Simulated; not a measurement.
# C (Fd-3m): Co_C, q = +1, part 2 of 2

How does the lattice of C (Fd-3m) respond to Co_C at charge +1, and which states lie at the filling edge? The model is a cell of 128 host atoms with 1 C taken out and 1 Co put in.

Plane-wave PAW DFT, PBEsol; relaxation and single points of a defect supercell at fixed charge in a uniform background.

So far: Starting point; Relaxing the atoms, PBEsol.

### Step 3. Single point

Level of this step: plane-wave PAW DFT, PBEsol; single point of a charged defect supercell on the structure relaxed with PBEsol; PAW set soft_1.

The relaxed structure is kept and the sampling changed to a 2×2×2 shifted mesh. This run also reports how far each state near the gap is spread, and the spin density at the nuclei.

The sampling is now a 2×2×2 shifted mesh.

Contents of qp1_M2.point/input.yaml:

```yaml
crystal:
  checkpoint: "../qp1_M2.relax.run"
  host: checkpoint
total_charge: 1
basis:
  ecutwfc: 420
  xc_grid: 2
hamiltonian:
  xc: pbesol
  pseudopotentials: { kind: paw, paw: { folder: soft_1 }, xc_functional: pbe }
kpoints:
  mp_grid: { grid: [2, 2, 2], shift: [0.5, 0.5, 0.5] }
magnetization:
  spin_polarized: true
  initial_magnetization: 2
  spin_locking: { lock_magnetization: hard }
scf:
  occupations: { method: fermi_dirac, width: 0.01 }
  max_iter: 80
output:
  forces: true
  eigenvalues: true
  charged_corrections:
    epsilon: 5.87
    static_epsilon: 5.87
    defect_position: [0.5, 0.5, 0.5]
  eigenstates: { localisation: true }
  populations: true
  efg: {}
checkpoint:
  read: "../qp1_M2.relax.run"
  write: "../qp1_M2.point.run"
  compress: false
  write_wavefunctions: false
  write_every: 100000
```

Started as:

```bash
> dft run input.yaml --threads 4 --pin off --max-ram 15073MiB --backend cpu --events-out ev --progress --plain --runs-dir out
```

Numbers of over 12 decimals in the logs are rounded to 6 here.

The log of the run:

```text
[...]
crystal.checkpoint: the structure is that of <dir>, a `relax` run, at its step 14: its result, under pbesol at a charge of 1 e; 128 atoms read, 0 with a starting moment; crystal.structure_sha256 for this input is
[...]
Crystal: 128 atoms, lattice volume = 718.100 Å³
Basis set: ecut = 420 eV, 14163 PW (Γ), exchange–correlation on 144×144×144 points (8 copies of the dense FFT grid, shifted against one another)
Bands: 391, of which v1, the nominal top of the filled ones, is band 262 counted from 1 (261 counted from 0)
Symmetry: 1 space group operations
[...]
k-points: 4 of 8 (time reversal used)
[...]
Stability of the state it starts from, as read at its close in the collinear treatment: not read negative (Ritz values of 1 − χ₀K, real part plus size of imaginary part, from 1.1 to 1.3, by its mixing steps under no symmetry); [...]
Starting moments: Σ|m| = 2 μB on 128 of 128 sites; this step starts from the density that it was given
[...]
iter 1 solved again at ethr=5.32e-4 eV; its pass at ethr=3.10e-3 eV (dr2=2.79e0 eV) is discarded
[...]
SCF iter  15: F=-36426.356857 eV  HF=-36426.356857 eV  |F-HF|=1.02e-9  |Δ(HF+E_count)|=   1.55e-8  Δρ=3.32e-7 (↑3.32e-7 ↓3.04e-7)  dr2=1.71e-9  dr2_m=2.02e-10  M=2.000 μB ∫|m|=2.042 μB  ethr=1.91e-11  ⟨swp⟩=10.0  Hψ=15884  notcnv=0
SCF 1 converged in 15 iterations: F = -36426.356857 eV  dr2 = 1.71e-9
[...]
SCF converged after 15 iterations
[...]
Magnetization: 2.0000 μB (263.0000 up, 261.0000 down)
Absolute magnetization: 2.0440 μB (∫|ρ↑−ρ↓|, with the PAW one-centre terms)
[...]
Per-site moments (μB) at R_I (Å): [(0.00383322, 0.633754), (0.00339645, 0.633758), (0.00391416, 0.633642), [... 125 left out ...]
Free energy (F): -36426.356857 eV
[...]
Internal energy: -36426.352572 eV  (E = F + TS)
E sigma→0 (E₀):  -36426.354715 eV
Entropy (-TS):   -0.004285 eV (-0.033 meV/atom)
Fermi energy:    14.355262 (↑ 15.549165, ↓ 13.239245) eV
[...]
--- Forces (eV/Å), atoms counted from 1 ---
  atom   1  C     -0.07640318     0.17326892    -0.07372949
  atom   2  C      0.06038189    -0.16144650     0.06134212
  [... 51 atoms left out ...]
  atom  54  C      0.00082993    -0.22894940    -0.13115586
  atom  55  C     -0.00958013     0.06317248    -0.06780770
  [... 5 atoms left out ...]
  atom  61  C      0.04585467     0.04135927    -0.03739182
  [... 16 atoms left out ...]
  atom  78  C     -0.01458221     0.00553546    -0.01137474
  atom  79  C     -0.03006482     0.14523944    -0.03219774
  [... 4 atoms left out ...]
  atom  84  C     -0.13721175    -0.23163856     0.01006614
  atom  85  Co     0.18117871     0.09523811     0.14695756
  atom  86  C     -0.14896167     0.08502023    -0.13669344
  [... 22 atoms left out ...]
  atom 109  C     -0.02879992     0.14981972    -0.03256821
  [... 5 atoms left out ...]
  atom 115  C     -0.06932820     0.06055393    -0.00598126
  [... 13 atoms left out ...]
  max |Σ_I F_I| component: 9.30e-6 eV/Å
--- PAW observables at the nuclei: V_zz in 10²¹ V/m², potentials from the cell's mean, atoms counted from 1 ---
  [... 106 lines on atoms farther from the defect left out ...]
  atom  54  C  V_zz =    -0.853798   η = 0.5520   by run symmetry: allowed
            electrostatic potential = -419.968246 V   contact ρ = 860.781276 e/Å³   contact ρ_s (e/Å³): all electrons -0.011997, valence +0.008185
  atom  55  C  V_zz =    -0.157686   η = 0.3070   by run symmetry: allowed
[...]
atom  61  C  V_zz =    -0.156431   η = 0.2100   by run symmetry: allowed
[...]
atom  78  C  V_zz =    -0.471874   η = 0.7476   by run symmetry: allowed
[...]
atom  79  C  V_zz =    -0.152102   η = 0.4172   by run symmetry: allowed
[...]
atom  84  C  V_zz =    -0.825941   η = 0.5611   by run symmetry: allowed
[...]
atom  85  Co V_zz =   -16.281276   η = 0.1276   by run symmetry: allowed
[...]
atom  86  C  V_zz =    -2.947226   η = 0.0411   by run symmetry: allowed
[...]
atom 109  C  V_zz =    -0.153178   η = 0.4386   by run symmetry: allowed
[...]
atom 115  C  V_zz =    -0.157799   η = 0.3245   by run symmetry: allowed
[...]
--- Charged-cell corrections in eV (Makov–Payne, q = +1.000 e, ε = 5.870) ---
[...]
E_corr1          = +0.395605  (monopole, q²α_M/2εL)
[...]
--- Band table (eV; the first three rows and the last of 8) ---
[...]
[... further k-points left out ...]
--- Löwdin populations: 128 sites ---
  site symbol       q [e]    m [muB]
     0      C      3.9801     0.0058
     1      C      3.9801     0.0050
  [... 51 atoms left out ...]
    53      C      4.1273     0.0310
    54      C      3.9926     0.0124
  [... 5 atoms left out ...]
    60      C      3.9927     0.0084
  [... 16 atoms left out ...]
    77      C      4.1097    -0.0049
    78      C      3.9915     0.0101
  [... 4 atoms left out ...]
    83      C      4.1257     0.0277
    84     Co     16.0782     0.7402
    85      C      4.2438     0.3258
  [... 22 atoms left out ...]
   108      C      3.9915     0.0103
  [... 5 atoms left out ...]
   114      C      3.9925     0.0126
  [... 13 atoms left out ...]
  spilling = 0.003346 (of n_electrons = 524.000000)
```

The job ended after 5.3 min (4 threads of Arm Neoverse V1, shared host; peak memory 5.7 GiB).

In the SCF lines HF is the Harris–Foulkes energy and dr2 the Hartree energy of the density residual, in eV; the loop may stop once dr2 is under the threshold and the program's other checks hold. Hψ counts applications of the Hamiltonian.

Under PBEsol at a 2×2×2 shifted mesh the largest force component on this structure is 0.23 eV/Å, so it isn't at rest in these settings.

States next to the filling edge at the first k-point, on the run's own zero (eigenstates.tsv). The participation number counts the atoms that a state is spread over, of 128; bands count from 0.

```csv
spin,band,energy (eV),occupation,participation,largest share on,share
down,254,12.184,1.00,23.2,Co85,0.18
down,255,12.381,1.00,111.3,Co85,0.03
down,256,12.470,1.00,108.9,Co85,0.04
down,257,12.880,1.00,106.0,Co85,0.04
down,258,13.069,1.00,1.9,Co85,0.73
down,259,13.074,1.00,1.9,Co85,0.73
down,260,13.341,0.00,104.4,Co85,0.04
down,261,13.455,0.00,111.3,Co85,0.03
down,262,16.065,0.00,5.7,Co85,0.35
down,263,16.232,0.00,5.8,Co85,0.36
down,264,16.262,0.00,5.8,Co85,0.36
up,257,12.536,1.00,6.8,Co85,0.38
up,258,12.551,1.00,2.8,Co85,0.60
up,259,12.832,1.00,115.8,Co85,0.03
up,260,13.303,1.00,115.9,Co85,0.02
up,261,13.418,1.00,115.0,Co85,0.02
up,262,15.439,1.00,6.1,Co85,0.32
up,263,16.007,0.00,6.3,Co85,0.33
up,264,16.008,0.00,6.3,Co85,0.33
up,265,18.254,0.00,118.7,C96,0.01
up,266,18.267,0.00,120.4,C77,0.01
up,267,18.299,0.00,118.5,C43,0.02
```

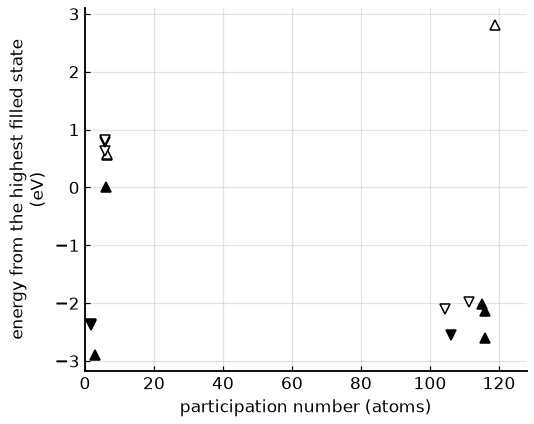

States next to the filling edge at the first k-point: energy against spread. Filled marks are occupied, open marks empty; triangles up and down are the spins.

Löwdin populations of the atoms near the centre, and their excess over far atoms of the same element, which can also hold differences between inequivalent host sites (the log counts sites from 0):

```csv
atom,distance from the centre (Å),electrons,excess
Co85,0.08,16.078,-
C78,1.71,4.110,0.130
C54,1.71,4.127,0.147
C84,1.71,4.126,0.146
C86,1.82,4.244,0.264
C79,2.53,3.992,0.011
C109,2.53,3.992,0.011
C55,2.53,3.993,0.012
```

The largest moments in the atoms' spheres: Co85 0.64, C86 0.12, C118 0.02, C88 0.02, C94 0.02, C77 0.01 μB.

Isotropic hyperfine couplings from the contact spin densities (Fermi contact term with core polarisation, no dipolar part), the largest:

| atom | isotope | distance from the centre (Å) | contact spin density (e/Å³) | A (MHz) |
| --- | --- | --- | --- | --- |
| C118 | 13C | 3.91 | 0.157 | 13.1 |
| C88 | 13C | 3.91 | 0.155 | 12.9 |
| C94 | 13C | 3.91 | 0.128 | 10.7 |
| Co85 | 59Co | 0.08 | -0.132 | -10.4 |
| C77 | 13C | 2.54 | 0.0805 | 6.7 |
| C86 | 13C | 1.82 | 0.0769 | 6.4 |
| C83 | 13C | 2.55 | 0.0697 | 5.8 |
| C53 | 13C | 2.55 | 0.0687 | 5.7 |
| C22 | 13C | 3.90 | 0.0611 | 5.1 |
| C82 | 13C | 3.90 | 0.0592 | 4.9 |

From the caveats of place-levels on the PBEsol run of this state at a 2×2×2 shifted mesh, each cut to its opening words:

- charge +1 (2 μB): it parts from the run at its places by a charge that spreads by about 2.2 Å along one vector (1.4 Å or more is wide), by its potential at epsilon 5.87, taken [...]
- charge +1 (2 μB): its moments are held at its close (magnetization.spin_locking), by a field of 1.116 eV a Bohr magneton, and its energy and levels are of the state that this [...]

### Step 4. What came out

| Property | Result |
| --- | --- |
| charge | +1 |
| total moment | 2.00 μB, locked in the input |
| energy over the lowest state of this charge, uncorrected | 2.31 eV |
| energy gained in the first finished relaxation of this state as set up | 12.30 eV, from the randomly displaced start |
| largest displacement from the ideal sites | 0.28 Å |
| neighbours of Co85 | C 1.74, C 1.74, C 1.74, C 1.75, C 2.49, C 2.50, C 2.50, C 2.53, C 2.53, C 2.53, C 2.53, C 2.54, C 2.54 Å |
| correction by place-levels, image charge and alignment (PBEsol) | 0.45 eV |
| move of Co85 off its site | 0.08 Å |
| states at the filling edge | filled in part |
| largest moment in an atom's sphere | 0.64 μB on Co85 |

At charge +1 the cell relaxes by 12.30 eV from its start (a figure that depends in part on that start) in its first finished relaxation; after the last one (PBEsol) atoms stand up to 0.28 Å from the ideal sites. place-levels (PBEsol) holds charge +1 at 0 μB (lowest) and 2 μB (2.23 eV over the lowest), and puts (+1/0) at 1.62 eV above the valence top, with a gap of 4.02 eV. Another run of this charge, with another spin or start, lies 2.31 eV lower under PBEsol at a 2×2×2 shifted mesh, so this is not the ground state. The energy fell by 12.303 eV from the randomly displaced start; against the sites as typed, C86 ends farthest off, by 0.28 Å, once the mean shift is taken out. Under PBEsol at a 2×2×2 shifted mesh, some levels at the filling edge are filled in part, under a smearing of 0.01 eV. What this leaves open: PBEsol makes the gap too small and tends to spread out bound carriers; force components of up to 0.23 eV/Å remain in a run at the final settings.

[Logs are printed without paths, hosts, clocks, repeated set-up lines and the standing remarks that a program may print on its own settings, such as how far it seeks lower states.]

[Hosts, paths, dates, database ids (printed as entryN), source tags and the programs' standing remarks are cut or masked in the printed files.]

[A defect's name tells the site on which it was built; relaxed atoms can leave that site.]

[For some hosts the program warned that the k-mesh of the response run may be too coarse for force constants and the static dielectric constant; such warnings are not shown here.]
